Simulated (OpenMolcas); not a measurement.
# Pd⁵⁺ among point charges: CASSCF and CASPT2 levels and susceptibility

Aim: the splitting of the states of Pd⁵⁺ in the field of 3 point charges, its lowest levels with spin-orbit coupling and its magnetic susceptibility.

Program: OpenMolcas 26.06. Level of theory: state-averaged CASSCF and CASPT2, spin-orbit coupling by RASSI with atomic mean-field integrals. These are calculated values, not measurements, unless marked.

## Step 1: What is computed

| Item | Value |
| --- | --- |
| Species | Pd⁵⁺ (palladium, Z = 46, 41 electrons) |
| Basis | ANO-RCC-VDZP [6s5p3d1f], 43 functions |
| Scalar Hamiltonian | DKH2, point nucleus |
| Inactive shells | 1s 2s 2p 3s 3p 3d 4s 4p |
| Active space | 5 electrons in 5 orbitals (4d) |
| Some configurations of this space | 4d⁵ |
| Orbitals | optimised for each spin and parity, averaged over all roots |

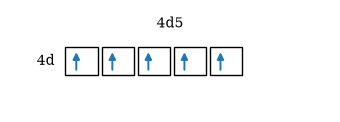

The shells outside the core, filled by Hund's rule for the drawing.

The ion sits among 3 point charges of -2 e arranged as a planar triangle (D3h), 2.46 Å from the ion.

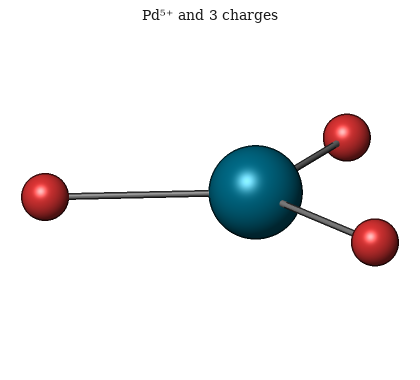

The ion and the point charges (red).

The work runs as a chain of OpenMolcas steps in one folder; each step below is one input file. Labels, J, g values, rates, χT and fits are worked out afterwards by a script from the matrices that RASSI stores.

## Step 2: One- and two-electron integrals

File a.inp:

```
&GATEWAY
Coord
1

Pd 0.0 0.0 0.0
Basis=ANO-RCC-VDZP
Group=NoSym
NoMove
AngMom=0.0 0.0 0.0
AMFI
XField
3 Angstrom 0
2.460000 0.000000 0.000000 -2.000000
-1.230000 2.130422 0.000000 -2.000000
-1.230000 -2.130422 0.000000 -2.000000
&SEWARD
```

Command:

```bash
$ OMP_NUM_THREADS=1 MOLCAS_MEM=1689 MOLCAS_PROJECT=a pymolcas a.inp > a.log
```

The program printed:

```text
Basis set label: PD.ANO-RCC...6S5P3D1F.

      Electronic valence basis set:
      ------------------
      Associated Effective Charge  46.000000 au
      Associated Actual Charge     46.000000 au
      Nuclear Model: Point charge

      Shell  nPrim  nBasis  Cartesian Spherical Contaminant
         s      21       6        X
         p      18       5        X
         d      13       3                 X
         f       6       1                 X
                  Relativistic Douglas-Kroll-Hess integrals:
                    - DKH order of Hamiltonian: 2
                    - DKH order of Properties : 0
                  Atomic mean-field integrals
```

## Step 3: CASSCF: sextets, 1 root

File a.inp:

```
&RASSCF
FileOrb=start.orb
Symmetry=1
Spin=6
nActEl=5 0 0
Inactive=18
Ras2=5
CIRoot=1 1 1
SDav=1
CIMx=300
Iter=120 100
PrWF=0.3
OrbListing=Nothing
MaxOrb=0
>>> COPY $Project.JobIph JOB001
```

Command:

```bash
$ OMP_NUM_THREADS=1 MOLCAS_MEM=1689 MOLCAS_PROJECT=a pymolcas a.inp > a.log
```

start.orb holds the contracted functions of the basis, ordered by shell, or the orbitals of the step before.

The program printed:

```text
Wave function specifications:
      -----------------------------

      Number of closed shell electrons          36
      Number of electrons in active shells       5
      Max number of holes in RAS1 space          0
      Max nr of electrons in RAS3 space          0
      Number of inactive orbitals               18
      Number of active orbitals                  5
      Number of secondary orbitals              20
      Spin quantum number                      2.5
      State symmetry                             1
Orbital specifications:
      -----------------------

      Symmetry species                           1
                                                 a
      Frozen orbitals                            0
      Inactive orbitals                         18
      Active orbitals                            5
      RAS1 orbitals                              0
      RAS2 orbitals                              5
      RAS3 orbitals                              0
      Secondary orbitals                        20
      Deleted orbitals                           0
      Number of basis functions                 43
      Number of CSFs                             1
      Number of root(s) required                 1
      Iter CI   SX   CI       RASSCF       Energy    max ROT     max BLB   max BLB  Level Ln srch  Step   QN
          iter iter root      energy       change     param      element    value   shift minimum  type update
 Nr of preliminary CI iterations:   1
      Total energies have been shifted. Add                -5000.00 au
        1   1    8    1   -41.25471738    0.00E+00   2.46E-01*  17  27 1  7.57E-01*  0.00   0.00    SX    NO
        2   1    8    1   -42.34651554   -1.09E+00*  4.34E-02   18  31 1  1.82E-01*  0.00   0.00    SX    NO
        3   1    7    1   -42.37674689   -3.02E-02* -2.10E-03   18  31 1  2.54E-02*  0.00   0.00    SX    NO
        4   1    6    1   -42.37699179   -2.45E-04*  1.05E-03   22  35 1  1.80E-03*  0.00   0.00    SX    NO
        5   1    5    1   -42.37700016   -8.37E-06*  1.85E-04   18  31 1  8.79E-04*  0.00   0.79    QN   YES
        6   1    4    1   -42.37700087   -7.13E-07*  6.99E-06   18  28 1 -3.41E-05   0.00   1.01    QN   YES
        7   1    3    1   -42.37700087   -7.61E-10  -2.37E-06   17  19 1 -4.80E-06   0.00   1.15    QN   YES
      Convergence after  7 iterations
        8   1    3    1   -42.37700087   -2.09E-11  -2.37E-06   18  28 1  6.98E-07   0.00   1.15    QN   YES
      Natural orbitals and occupation numbers for root  1
      sym 1:   1.000000   1.000000   1.000000   1.000000   1.000000
::    RASSCF root number  1 Total energy:  -5042.37700087
```

## Step 4: Reference wave functions, quartets, 24 roots

File a.inp:

```
&RASSCF
FileOrb=start.orb
Symmetry=1
Spin=4
nActEl=5 0 0
Inactive=18
Ras2=5
CIRoot=24 24 1
SDav=24
CIMx=300
Iter=120 100
PrWF=0.3
OrbListing=Nothing
MaxOrb=0
>>> COPY $Project.JobIph JOB002
```

Command:

```bash
$ OMP_NUM_THREADS=1 MOLCAS_MEM=1689 MOLCAS_PROJECT=a pymolcas a.inp > a.log
```

The program printed (excerpt; [...] marks lines left out):

```text
[...]
      Number of active orbitals                  5
[...]
      Spin quantum number                      1.5
[...]
      Active orbitals                            5
[...]
      Number of CSFs                            24
      Number of root(s) required                24
[...]
      Convergence after  7 iterations
[...]
      Natural orbitals and occupation numbers for root  1
      sym 1:   0.800042   1.199958   1.000000   1.199958   0.800042
      Natural orbitals and occupation numbers for root  2
      sym 1:   0.800029   1.199971   1.000000   1.199971   0.800029
      Natural orbitals and occupation numbers for root  3
      sym 1:   0.736235   1.000000   1.263765   1.000000   1.000000
::    RASSCF root number  1 Total energy:  -5042.23081834
::    RASSCF root number  2 Total energy:  -5042.23081260
::    RASSCF root number  3 Total energy:  -5042.22985333
[...]
::    RASSCF root number 21 Total energy:  -5042.12214789
::    RASSCF root number 22 Total energy:  -5042.12214644
::    RASSCF root number 23 Total energy:  -5042.11863886
::    RASSCF root number 24 Total energy:  -5042.11863886
```

## Step 5: Reference wave functions, doublets, 75 roots

File a.inp:

```
&RASSCF
FileOrb=start.orb
Symmetry=1
Spin=2
nActEl=5 0 0
Inactive=18
Ras2=5
CIRoot=75 75 1
SDav=75
CIMx=300
Iter=120 100
PrWF=0.3
OrbListing=Nothing
MaxOrb=0
>>> COPY $Project.JobIph JOB003
```

The program printed (excerpt; [...] marks lines left out):

```text
[...]
      Number of active orbitals                  5
[...]
      Spin quantum number                      0.5
[...]
      Active orbitals                            5
[...]
      Number of CSFs                            75
      Number of root(s) required                75
[...]
      Convergence after  6 iterations
[...]
      Natural orbitals and occupation numbers for root  1
      sym 1:   0.742958   1.181790   1.182508   0.896722   0.996021
      Natural orbitals and occupation numbers for root  2
      sym 1:   0.996021   1.182507   1.181791   0.896723   0.742958
      Natural orbitals and occupation numbers for root  3
      sym 1:   0.882082   1.099681   1.123563   1.033656   0.861018
::    RASSCF root number  1 Total energy:  -5042.16363703
::    RASSCF root number  2 Total energy:  -5042.16363703
::    RASSCF root number  3 Total energy:  -5042.16362500
[...]
::    RASSCF root number 27 Total energy:  -5042.12459476
::    RASSCF root number 28 Total energy:  -5042.12376166
::    RASSCF root number 29 Total energy:  -5042.12375836
::    RASSCF root number 30 Total energy:  -5042.12129451
```

## Step 6: State interaction with spin-orbit coupling

File a.inp:

```
&RASSI
NrOfJobIphs=3 1 24 75
1
1 2 3 4 5 6 7 8 9 10 11 12 13 14 15 16 17 18 19 20 21 22 23 24
1 2 3 4 5 6 7 8 9 10 11 12 13 14 15 16 17 18 19 20 21 22 23 24 25 26 27
28 29 30 31 32 33 34 35 36 37 38 39 40 41 42 43 44 45 46 47 48 49 50 51
52 53 54 55 56 57 58 59 60 61 62 63 64 65 66 67 68 69 70 71 72 73 74 75
IphNames
JOB001
JOB002
JOB003
EJob
SpinOrbit
DIPRint=1.0
SOCoupling=1000.0
Subsets=2
Property=9
'ANGMOM' 1 'ANGMOM' 2 'ANGMOM' 3 'MLTPL  1' 1 'MLTPL  1' 2 'MLTPL  1' 3
'AMFI' 1 'AMFI' 2 'AMFI' 3
SOProperty=3
'ANGMOM' 1 'ANGMOM' 2 'ANGMOM' 3
```

The program printed:

```text
SPIN-FREE ENERGIES:
  (Shifted by EMIN (a.u.) =      -5042.3770008744)

 SF State       Relative EMIN(au)   Rel lowest level(eV)    D:o, cm**(-1)      L_eff

     1             0.0000000000        0.0000000000              0.0000         0.0
     2             0.1461825344        3.9778294058          32083.3578         4.0
     3             0.1461882710        3.9779855059          32084.6169         4.0
     4             0.1471475397        4.0040885383          32295.1520         4.0
     5             0.1471475403        4.0040885555          32295.1522         4.0
     6             0.1491087865        4.0574567827          32725.5960         4.0
     7             0.1491087865        4.0574567827          32725.5960         4.0
     8             0.1501932175        4.0869656539          32963.6011         4.0
     9             0.1511286178        4.1124191908          33168.8977         4.0
    10             0.1511286178        4.1124191908          33168.8977         4.0
    11             0.1652267387        4.4960486062          36263.0776         1.5
    12             0.1652267397        4.4960486318          36263.0778         1.5
    13             0.1765254733        4.8035028355          38742.8632         1.0
    14             0.1795440891        4.8856435554          39405.3728         2.1
    15             0.1795440898        4.8856435750          39405.3729         2.1
    16             0.1857684581        5.0550172670          40771.4639         2.0
    17             0.1931410644        5.2556361032          42389.5639         1.7
    18             0.1931410663        5.2556361541          42389.5643         1.7
    26             0.2133638405        5.8059258749          46827.9502         6.0
    27             0.2133638411        5.8059258913          46827.9504         6.0
    28             0.2133758695        5.8062532002          46830.5903         6.0
    29             0.2133758695        5.8062532002          46830.5903         6.0
    30             0.2133866455        5.8065464306          46832.9554         6.0
    31             0.2136090262        5.8125977188          46881.7623         6.0
    32             0.2136132262        5.8127120045          46882.6841         6.0
    33             0.2144011962        5.8341537603          47055.6235         6.0
    34             0.2144011962        5.8341537603          47055.6235         6.0
    35             0.2156103026        5.8670552234          47320.9917         6.0
    36             0.2156103026        5.8670552234          47320.9917         6.0
    37             0.2161122515        5.8807139471          47431.1567         6.0
    38             0.2161122515        5.8807139471          47431.1567         6.0
    39             0.2399789436        6.5301597261          52669.2902         2.4
    40             0.2399789455        6.5301597779          52669.2906         2.4
    41             0.2432441513        6.6190105540          53385.9204         2.3
    42             0.2432441513        6.6190105540          53385.9204         2.3
    43             0.2444788768        6.6526091464          53656.9114         2.0
    44             0.2446647208        6.6576662181          53697.6994         3.3
    45             0.2446759211        6.6579709934          53700.1576         3.3
    46             0.2464607079        6.7065375165          54091.8730         3.2
    47             0.2484635370        6.7610372725          54531.4432         3.1
Eigenvalues of complex Hamiltonian:
   -----------------------------------
  (Shifted by EMIN (a.u.) =      -5042.3770008744)

 SO State       Relative EMIN(au)   Rel lowest level(eV)    D:o, cm**(-1)     J-value

     1            -0.0025081781        0.0000000000              0.0000         2.5
     2            -0.0025081781        0.0000000000              0.0000         2.5
     3            -0.0024933660        0.0004030570              3.2509         2.1
     4            -0.0024933660        0.0004030570              3.2509         2.1
     5            -0.0024646580        0.0011842425              9.5516         1.2
     6            -0.0024646580        0.0011842425              9.5516         1.2
     7             0.1398277116        3.8731568719          31239.1169         3.1
     8             0.1398277116        3.8731568719          31239.1169         3.1
     9             0.1398790059        3.8745526592          31250.3747         3.0
    10             0.1398790059        3.8745526592          31250.3747         3.0
    11             0.1421699172        3.9368915314          31753.1716         3.9
    12             0.1421699172        3.9368915314          31753.1716         3.9
    13             0.1427653636        3.9530944553          31883.8570         3.3
    14             0.1427653636        3.9530944553          31883.8570         3.3
    15             0.1429903565        3.9592168236          31933.2372         3.5
    16             0.1429903565        3.9592168236          31933.2372         3.5
    17             0.1436146702        3.9762052635          32070.2583         4.0
    18             0.1436146702        3.9762052635          32070.2583         4.0
    19             0.1451680185        4.0184740240          32411.1788         3.4
    20             0.1451680185        4.0184740240          32411.1788         3.4
    21             0.1454111994        4.0250913142          32464.5508         3.2
    22             0.1454111994        4.0250913142          32464.5508         3.2
    23             0.1458614821        4.0373441299          32563.3765         4.0
    24             0.1458614821        4.0373441299          32563.3765         4.0
    25             0.1465352168        4.0556773845          32711.2441         3.9
    26             0.1465352168        4.0556773845          32711.2441         3.9
    27             0.1468648310        4.0646466439          32783.5861         2.0
    28             0.1468648310        4.0646466439          32783.5861         2.0
    29             0.1477742876        4.0893942207          32983.1888         3.2
    30             0.1477742876        4.0893942207          32983.1888         3.2
    31             0.1478592129        4.0917051540          33001.8277         5.2
    32             0.1478592129        4.0917051540          33001.8277         5.2
    33             0.1483659512        4.1054942070          33113.0439         4.7
    34             0.1483659512        4.1054942070          33113.0439         4.7
    35             0.1485253056        4.1098304614          33148.0182         4.1
    36             0.1485253056        4.1098304614          33148.0182         4.1
    37             0.1488639767        4.1190461718          33222.3479         1.9
    38             0.1488639767        4.1190461718          33222.3479         1.9
    39             0.1491307865        4.1263064364          33280.9059         1.9
    40             0.1491307865        4.1263064364          33280.9059         1.9
    41             0.1503042564        4.1582381769          33538.4527         1.7
Weights of the five most important spin-orbit-free states for each spin-orbit state.

 SO State  Total energy (au)           Spin-free states, spin, and weights
 -------------------------------------------------------------------------------------------------------
    1        -0.002508       1 2.5  0.9855   13 1.5  0.0085   11 1.5  0.0023   12 1.5  0.0023   18 1.5  0.0007
    2        -0.002508       1 2.5  0.9855   13 1.5  0.0085   11 1.5  0.0023   12 1.5  0.0023   18 1.5  0.0007
    3        -0.002493       1 2.5  0.9856   13 1.5  0.0056   12 1.5  0.0029   11 1.5  0.0029   17 1.5  0.0013
    4        -0.002493       1 2.5  0.9856   13 1.5  0.0056   12 1.5  0.0029   11 1.5  0.0029   17 1.5  0.0013
    5        -0.002465       1 2.5  0.9860   12 1.5  0.0044   11 1.5  0.0044   17 1.5  0.0025   18 1.5  0.0025
    6        -0.002465       1 2.5  0.9860   12 1.5  0.0044   11 1.5  0.0044   17 1.5  0.0025   18 1.5  0.0025
    7         0.139828       4 1.5  0.3679    5 1.5  0.3679   11 1.5  0.0395   12 1.5  0.0395    7 1.5  0.0343
    8         0.139828       4 1.5  0.3679    5 1.5  0.3679   11 1.5  0.0395   12 1.5  0.0395    7 1.5  0.0343
    9         0.139879       2 1.5  0.4481    3 1.5  0.4472   14 1.5  0.0140   15 1.5  0.0140   39 0.5  0.0096
   10         0.139879       2 1.5  0.4481    3 1.5  0.4472   14 1.5  0.0140   15 1.5  0.0140   39 0.5  0.0096
   11         0.142170       2 1.5  0.4366    3 1.5  0.4333    4 1.5  0.0287    5 1.5  0.0287    9 1.5  0.0123
   12         0.142170       2 1.5  0.4366    3 1.5  0.4333    4 1.5  0.0287    5 1.5  0.0287    9 1.5  0.0123
```

These steps: 21 s of run time, 1 thread, shared host.

Spin-free states, with their symmetry labels:

```
  state  degeneracy  E (cm-1)  free-ion L (%)
    6A1           1         0         S (100)
    4A2           1     32083          G (96)
    4A1           1     32085          G (96)
     4E           2     32295          G (96)
     4E           2     32726          G (97)
    4A1           1     32964         G (100)
     4E           2     33169         G (100)
     4E           2     36263          P (61)
    4A2           1     38743         P (100)
     4E           2     39405          D (92)
    4A1           1     40771         D (100)
     4E           2     42390          D (58)
     2E           2     46828          I (97)
     2E           2     46831          I (98)
    2A1           1     46833          I (98)
    2A1           1     46882          I (96)
    2A2           1     46883          I (96)
     2E           2     47056          I (97)
     2E           2     47321          I (99)
doublet           2     47431         I (100)
     2E           2     52669          D (68)
     2E           2     53386          D (79)
    2A1           1     53657          D (99)
    2A1           1     53698          F (87)
```

With spin-orbit coupling:

| E (cm-1) | Degeneracy | Label | 2S+1 | g |
| --- | --- | --- | --- | --- |
| 0.0 | 2 | E1/2 | 6 | 2.00 5.99 5.99 |
| 3.3 | 2 | E3/2 | 6 | 0.00 0.00 5.99 |
| 9.6 | 2 | E1/2 | 6 | 0.00 0.00 9.98 |
| 31239 | 2 | E1/2 | 4 | 1.17 1.86 1.86 |
| 31250 | 2 | E3/2 | 4 | 0.00 0.00 0.28 |
| 31753 | 2 | E1/2 | 4 | 0.02 0.02 4.17 |
| 31884 | 2 | E1/2 | 4 | 2.67 3.49 3.49 |
| 31933 | 2 | E3/2 | 4 | 0.00 0.00 2.21 |
| 32070 | 2 | E1/2 | 4 | 0.02 0.02 8.00 |
| 32411 | 2 | E3/2 | 4 | 0.00 0.00 11.62 |
| 32465 | 2 | E1/2 | 4 | 0.00 0.00 5.66 |
| 32563 | 2 | E1/2 | 4 | 0.77 4.10 4.10 |
| 32711 | 2 | E3/2 | 4 | 0.00 0.00 4.13 |
| 32784 | 2 | E1/2 | 4 | 0.00 0.00 2.43 |
| 32983 | 2 | E1/2 | 4 | 0.00 0.00 9.79 |
| 33002 | 2 | E1/2 | 4 | 1.89 6.40 6.40 |
| 33113 | 2 | E3/2 | 4 | 0.00 0.00 5.60 |
| 33148 | 2 | E1/2 | 4 | 0.00 0.00 7.92 |
| 33222 | 2 | E1/2 | 4 | 0.00 0.00 13.96 |
| 33281 | 2 | E1/2 | 4 | 0.00 0.00 6.23 |
| 33538 | 2 | E3/2 | 4 | 0.00 0.00 10.34 |
| 33988 | 2 | E1/2 | 4 | 2.74 3.73 3.73 |
| 34683 | 2 | E1/2 | 4 | 0.90 2.82 2.82 |
| 34952 | 2 | E3/2 | 4 | 0.00 0.00 3.88 |

The table of states holds 24 of 64 computed; the rest, higher up, is left out. Labels of spin-orbit levels are those of the rotation subgroup (D3 for D3h). Principal g values are given for doublets only; a zero marks a field direction without first-order Zeeman splitting.

Powder χT (cm³ K/mol): 3.71 at 2 K, 4.15 at 5 K, 4.29 at 10 K, 4.34 at 20 K, 4.36 at 50 K, 4.36 at 100 K, 4.36 at 150 K, 4.36 at 200 K, 4.36 at 250 K, 4.36 at 300 K.

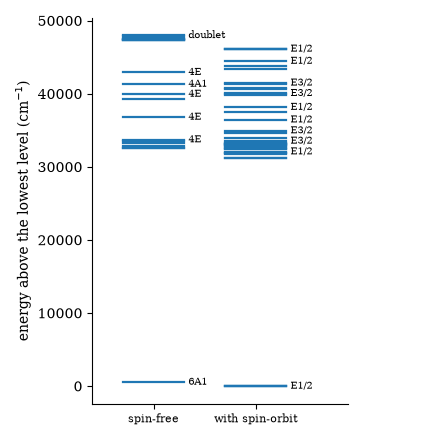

The states in the field without (left) and with (right) spin-orbit coupling.

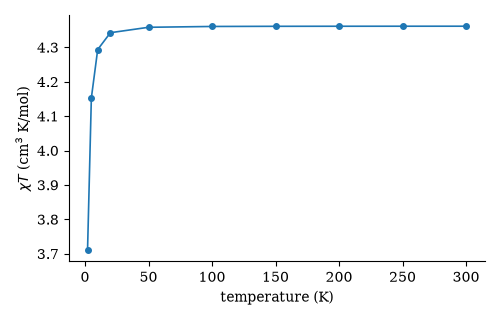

χT against temperature.

(Continued in part 2 of 2.)

Cost: of two timed runs behind this, the shorter took 7.4 s of wall time and the longer 21 s, on one thread (processor not recorded).
